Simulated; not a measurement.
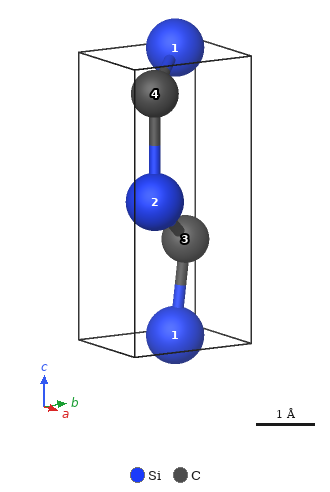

*The input geometry (ball-and-stick view of the cell of the calculation, seen slightly off an axis; atoms are numbered from 1 in the order of the input). An atom can appear more than once, as a periodic image.*

Near neighbours in the periodic cell (some may lie outside the picture): Si has 4 C at 1.71 to 2.14 Å; C has 4 Si at 1.71 to 2.14 Å.

Run report: SiC, single-point calculation

SiC (P1, 4 atoms in the cell), computed with DFT r2SCAN, scalar-relativistic, plane waves, PAW, no spin polarisation.

The structure derives from an entry of the Crystallography Open Database. It belongs to a series of runs on one base structure; here: atom 3 (C) moved by (+0.200, -0.200) A along [1 1 0] and z. Figures and captions count atoms from 1; the log counts them from 0 in places.

Input:
```yaml
crystal:
  lattice:
    - [3.0751950076, 0.0, 0.0]
    - [-1.5375975038, 2.6631969982, 0.0]
    - [0.0, 0.0, 5.0481668526]
  atoms:
    - { symbol: Si, position: [0.3333333333, 0.6666666667, 0.0046028828] }
    - { symbol: Si, position: [0.6666666667, 0.3333333333, 0.5046028828] }
    - { symbol: C, position: [0.4058721524, 0.7197687678, 0.3407787754] }
    - { symbol: C, position: [0.6666666667, 0.3333333333, 0.8803971172] }
basis:
  ecutwfc: 500
kpoints:
  mp_grid: { grid: [12, 12, 6] }
hamiltonian:
  xc: r2scan
scf:
  occupations: { method: gaussian, width: 0.05 }
output:
  forces: true
  stress: true
  eigenvalues: true
  write_density: true
  write_potential: true
  elf: true
  volumetric_format: npy
```

Machine: 2 threads of Oxide Virtual Turin-like (Zen 5), 32 GiB of memory available, shared host.

Launch command:
```bash
dft run input.yaml --threads 2 --pin off --max-ram 5120MiB --backend cpu --events-out ev --progress --plain --runs-dir out
```

Log:
```
Engine: dft, x86_64-unknown-linux-gnu
Pseudopotentials: kind: paw
Pseudopotential: Si, paw, valence charge 4, recommended cutoff 500 eV (meta_gga), Si.paw
Pseudopotential: C, paw, valence charge 4, recommended cutoff 500 eV (meta_gga), C.paw
Functional definition: r2SCAN
  parameter k0 = 0.174
  parameter k1 = 0.065
  parameter a1 = 4.9479
  exchange = r2scan_x(k0 = k0, k1 = k1, a1 = a1)
  correlation = r2scan_c
Crystal: 4 atoms, lattice volume = 41.344 Å³
Basis set: ecut = 500 eV, 1099 PW (Γ), exchange–correlation on 96×96×160 points (64 copies of the dense FFT grid, shifted against one another)
Bands: 12, of which v1, the nominal top of the filled ones, is band 8 counted from 1 (7 counted from 0)
Symmetry: 1 space group operations
Space group: P1 (ITA 1), of the structure as read, at distance tolerance 3.5e-5 Å
k-points: 436 of 864 (time reversal used)
Non-local potential: Si, projectors of the file, l = 0: 2, l = 1: 2, l = 2: 2
Non-local potential: C, projectors of the file, l = 0: 2, l = 1: 2, l = 2: 1
PAW form: soft (Blöchl's): semilocal exchange-correlation on the pseudo side does not see the compensation charge
PAW frozen core: Si, regenerated for the run's functional (the file was generated under x = pbe(κ = 0.804, μ = 0.2195149727645171), c = pbe(β = 0.06672455060314922))
PAW frozen core: C, regenerated for the run's functional (the file was generated under x = pbe(κ = 0.804, μ = 0.2195149727645171), c = pbe(β = 0.06672455060314922))
PAW one-centre angular grid: Si, 302 points (default); XC on 160 Gauss nodes
PAW one-centre angular grid: C, 302 points (default); XC on 239 of its mesh's 2573 points in the sphere
Initial density: superposition of atomic densities (neutral atoms: chi_scale 0, normalization atom), corrected by the library's trained network
Initial wavefunctions: pseudopotential atomic-orbital guess
Functional: x = r2scan, c = r2scan; τ floored in thin density (d = 2e-4 eV/Å³)
SCF iter   1: F=—  HF=-1781.754215 eV  |F-HF|=—  |Δ(HF+E_count)|=         —  Δρ=6.28e-3  dr2=1.24e-2  dr2_τ=4.03e-1  ethr=1.77e-3  ⟨swp⟩=5.3  Hψ=35076  notcnv=0
preconditioner: auto → none  [insulator: Δε(μ)=1.426 eV  Ē_g=12.542 eV  σ=0.050 eV  W_gap=1.00  n_scr=2 (ndim 8)  ℏωp=23.1 eV  f_vac=0.000  D(μ)=0.00/eV (n_scr^D=0)  ε∞_Penn≈4.4]
SCF iter   2: F=—  HF=-1781.841687 eV  |F-HF|=—  |Δ(HF+E_count)|=   8.75e-2  Δρ=4.17e-3  dr2=3.93e-3  dr2_τ=1.06e-4  ethr=7.76e-5  ⟨swp⟩=2.0  Hψ=13961  notcnv=0
SCF iter   3: F=—  HF=-1781.842371 eV  |F-HF|=—  |Δ(HF+E_count)|=   6.84e-4  Δρ=1.53e-3  dr2=2.62e-3  dr2_τ=1.20e-4  ethr=2.46e-5  ⟨swp⟩=2.4  Hψ=9902  notcnv=0
SCF iter   4: F=—  HF=-1781.841696 eV  |F-HF|=—  |Δ(HF+E_count)|=   6.75e-4  Δρ=3.96e-4  dr2=1.31e-4  dr2_τ=6.69e-6  ethr=1.64e-5  ⟨swp⟩=2.1  Hψ=7275  notcnv=0
SCF iter   5: F=—  HF=-1781.841670 eV  |F-HF|=—  |Δ(HF+E_count)|=   2.62e-5  Δρ=1.21e-4  dr2=4.94e-6  dr2_τ=3.12e-7  ethr=8.18e-7  ⟨swp⟩=2.2  Hψ=7780  notcnv=0
SCF iter   6: F=—  HF=-1781.841671 eV  |F-HF|=—  |Δ(HF+E_count)|=   6.88e-7  Δρ=3.01e-5  dr2=3.28e-7  dr2_τ=3.22e-8  ethr=3.09e-8  ⟨swp⟩=2.3  Hψ=8199  notcnv=0
SCF iter   7: F=-1781.841671 eV  HF=-1781.841671 eV  |F-HF|=1.27e-8  |Δ(HF+E_count)|=   7.76e-8  Δρ=1.15e-5  dr2=4.92e-8  dr2_τ=3.10e-9  ethr=6.25e-10  ⟨swp⟩=10.0  Hψ=40536  notcnv=0
SCF 1 converged in 7 iterations: F = -1781.841671 eV  dr2 = 4.92e-8
  greatest PAW one-centre occupation: 0.670 electrons in one spin orbital (limit 2), on the C atom at site 2 (counted from 0), in its partial waves of l = 0
```

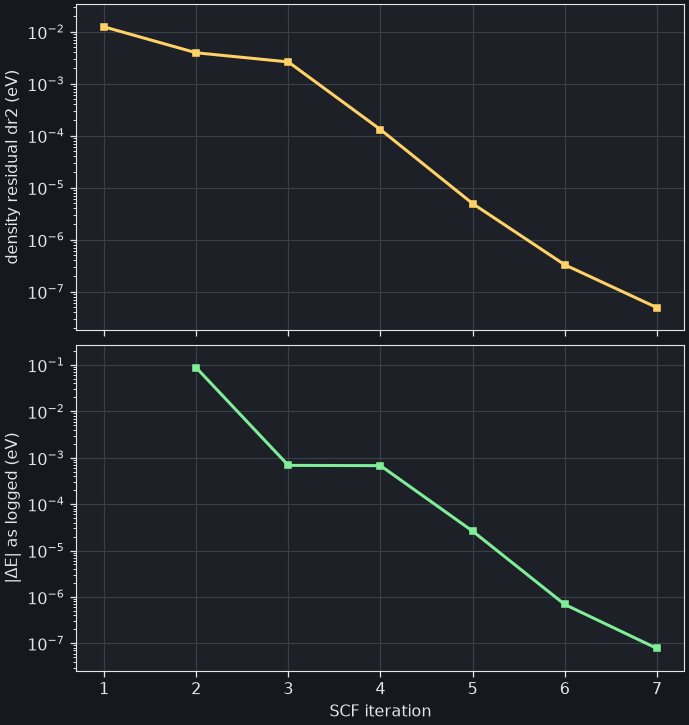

*Convergence of the self-consistent field: density residual dr2 and size of the energy change against the SCF iteration.*

The residual falls at every step.

```
SCF converged after 7 iterations
Free energy (F): -1781.841671 eV
Harris-Foulkes:  -1781.841671 eV  (|F-HF|=1.27e-8)
Internal energy: -1781.841671 eV  (E = F + TS)
E sigma→0 (E₀):  -1781.841671 eV
Fermi energy:    10.887435 eV
--- Per-component energies (eV) ---
  E_band       = 51.155701
  E_kinetic    = 273.013770
  E_local      = -213.795487  (includes V_loc(G=0)·N_el)
  E_nonlocal   = 101.515780
  E_hartree    = 67.592850
  E_xc         = -202.938623
  E_vxc        = -237.614479  (∫ρ·V_xc dr)
  E_paw        = -1240.647641  (= ΣΔE_a)
  E_vpaw       = -18.332932  (= ΣTr[D̂ρ^β])
  E_aug_tail   = 0.000017  (compensation charges beyond the density's cutoff)
  E_vtau       = 11.181860  (kinetic-family band-sum trace: ∫τ·v_τ [+ j·A + Jᵃ·Aᵃ] dr)
  E_ewald      = -566.379920
  E_core_change = -0.202413  (= ΣΔE_core)
  E_smearing   = -0.000000  (= −TS)
  E_closure    = -0.000000  (closes the sum)
  Σ components = -1781.841671   (vs F -1781.841671, Δ=0.00e0)
--- Forces (eV/Å), atoms counted from 1 ---
  atom   1  Si     0.07875710     0.08248701    -3.16149712
  atom   2  Si     0.85799541     1.54501430    -1.51304849
  atom   3  C     -0.90988442    -1.62118375     5.98154494
  atom   4  C     -0.02686832    -0.00631079    -1.30702924
  max |Σ_I F_I| component: 2.99e-5 eV/Å
--- Stress (GPa, compression-positive) ---
       -2.416559      -1.354998       2.166283
       -1.354995       2.152912       3.809244
        2.166294       3.809234      15.293058
  P = ⅓ Tr σ = 5.0098 GPa (50.098 kbar)
--- Band table (eV; the first three rows and the last of 436) ---
  k-point 0: bands = ["-6.8662", "-3.0432", "0.1558", "7.8806", "8.4927", "8.7260", "9.6505", "10.1773", "14.9490", "15.8121", "16.7025", "16.8957"]
  k-point 1: bands = ["-6.7283", "-3.6295", "0.9656", "7.9250", "8.1150", "8.5452", "9.5033", "10.1009", "15.0354", "16.2098", "16.7841", "16.8629"]
  k-point 2: bands = ["-6.3276", "-4.6253", "2.6195", "6.4977", "8.2189", "8.6365", "9.1566", "9.9742", "15.3579", "16.5420", "16.6918", "17.0616"]
  k-point 435: bands = ["-2.8034", "-2.4334", "0.8556", "1.1465", "6.3860", "6.8322", "7.1208", "7.9118", "12.8788", "12.9916", "15.0650", "15.5914"]
```

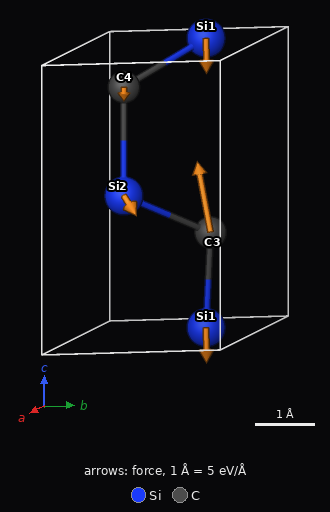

*Forces on the atoms as orange arrows (ball-and-stick view of the cell of the calculation, seen slightly off an axis; atoms are numbered from 1 in the order of the input).*

The largest act on C3 (6.26 eV/Å); Si1 (3.16 eV/Å); Si2 (2.33 eV/Å). The geometry is not a stationary point of this energy.

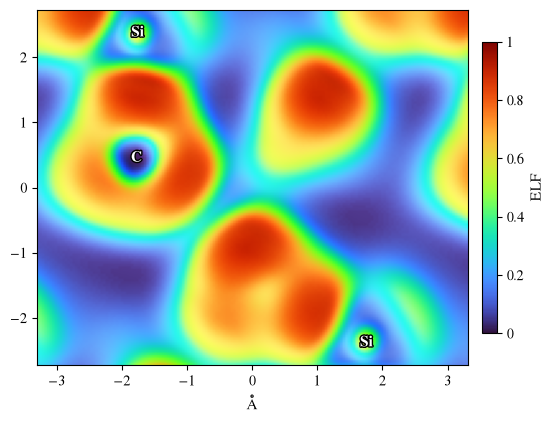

*ELF on the (111) plane of the conventional cell.*

The fields are those of the smooth PAW valence density.

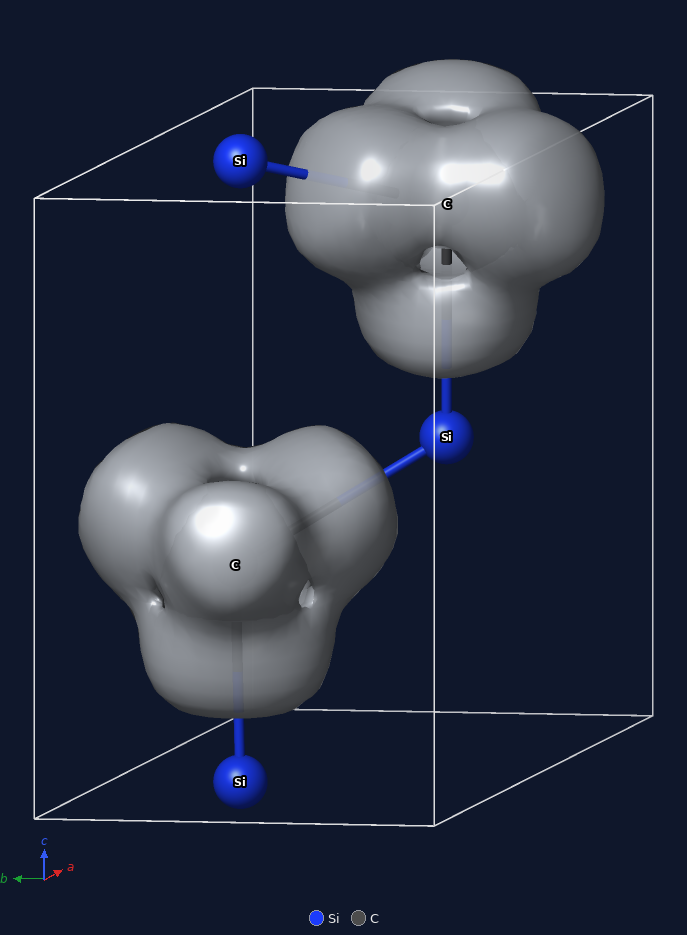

*Isosurface of the ELF at 0.7 (grey), seen at an oblique angle. Only the valence region is drawn (cores and ρ < 0.01 e/Å³ removed). Sticks mark near contacts. The outline is the cell set on symmetry axes.*

Along the contacts the grid gives the following. Si–C (1.84 Å): the ELF peaks at about 0.95 between the atoms, which marks a covalent bond.

Summary:

```csv
quantity,value
outcome,converged
space group (tolerance 0.01 Å),P1 (1)
electrons treated,16
free energy,−1781.8417 eV
Fermi energy,10.887 eV
gap on the k-point mesh,1.42 eV
pressure,5.01 GPa
largest force (length of the vector),6.264 eV/Å
wall time,22 s (CPU time 43 s)
peak memory,0.72 GiB
```
